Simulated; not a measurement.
## AlCo (Pm-3m): optical mode 1 T1u, doublet against strain, fitted and tested on a withheld row

System: AlCo (Pm-3m), 1 Al and 1 Co in the cell. From the study “AlCo (Pm-3m) under biaxial strain in the (111) plane”.

Method: DFT LDA, scalar-relativistic, plane waves, PAW; PAW set soft_1. Settings shared by all rows: cutoff 420 eV. These are harmonic frequencies at zero temperature: anharmonic shifts, linewidths and thermal expansion are left out. The runs are without spin polarisation, although Co often carries a moment. The PAW files were made for PBE; the program adapts parts of them to the functional of the run, but their partial waves stay those of PBE, an approximation that was not tested in this session. Only the zone centre was solved, so an instability at another wavevector cannot show here.

Optical modes are counted from below at rest and tracked from member to member by their patterns, and modes that stay within 0.3 cm⁻¹ of each other stand once; labels, where given, are those at rest; the edges not held and the atoms are relaxed in each cell; all runs use 16×16×16 k points and Methfessel-Paxton smearing of 0.2 eV.

Computed values, one withheld:

```
strain (%)  optical mode 1 T1u, doublet (cm⁻¹)
        -4                               413.7
        -3                               396.8
        -2                               379.8
        -1                               362.8
         0                               345.9
         1                               329.0
         2                               312.2
         3                               295.5
         4                                   ?
```

What optical mode 1 T1u, doublet should the row at strain = 4 % hold? Fit a suitable law to the other rows.

**Law.** A mode that keeps its pattern shifts smoothly with strain, linearly at first; a cubic holds the slope and its change. In symbols, ω = c0 + c1 x + c2 x² + c3 x³, x in %, with optical mode 1 T1u, doublet in cm⁻¹.

**Fit.** Least squares on 8 rows gives c0 = 345.886, c1 = -16.921, c2 = 0.02803 and c3 = 0.004798.

```
strain (%)  computed     fit  computed − fit
        -4     413.7  413.71           -0.01
        -3     396.8  396.77            0.03
        -2     379.8  379.80            0.00
        -1     362.8  362.83           -0.03
         0     345.9  345.89            0.01
         1     329.0  329.00            0.00
         2     312.2  312.19            0.01
         3     295.5  295.50            0.00
```

At zero strain the mode shifts by -16.9 cm⁻¹, or -4.89 %, for each percent of strain.

**Prediction.** At strain = 4 % the law predicts 278.96 cm⁻¹. The computed value is 278.8 cm⁻¹, 0.16 below the prediction (0.1 % of it). The row lies beyond the fitted rows, so this is an extrapolation. The miss is 9.7 times the rms residual of the fit, 0.02.

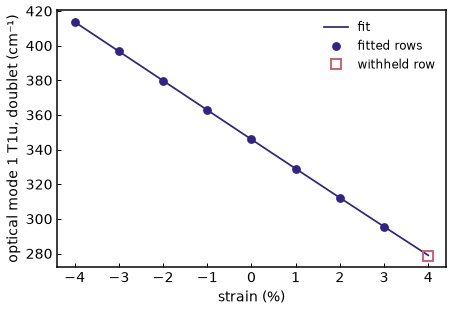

The rows, the fitted law and the withheld row.

Wall times in the study that this comes from, which may hold more runs than are used here (LDA, AlCo, 2 atoms, cutoff 420 eV), all on 4 threads of AMD EPYC (Zen 3), shared host:

| run | k-mesh | runs | wall time |
| --- | --- | --- | --- |
| cell relaxation | 14×14×14 | 1 | 10 s |
| cell relaxation | 16×16×16 | 9 | 14 to 46 s each |
| DFPT phonons | 16×16×16 | 9 | 34 s to 1.7 min each |

[Logs are printed without paths, hosts, clocks, repeated set-up lines and the standing remarks that a program may print on its own settings, such as how far it seeks lower states.]

[Hosts, paths, dates, database ids (printed as entryN), source tags and the programs' standing remarks are cut or masked in the printed files.]
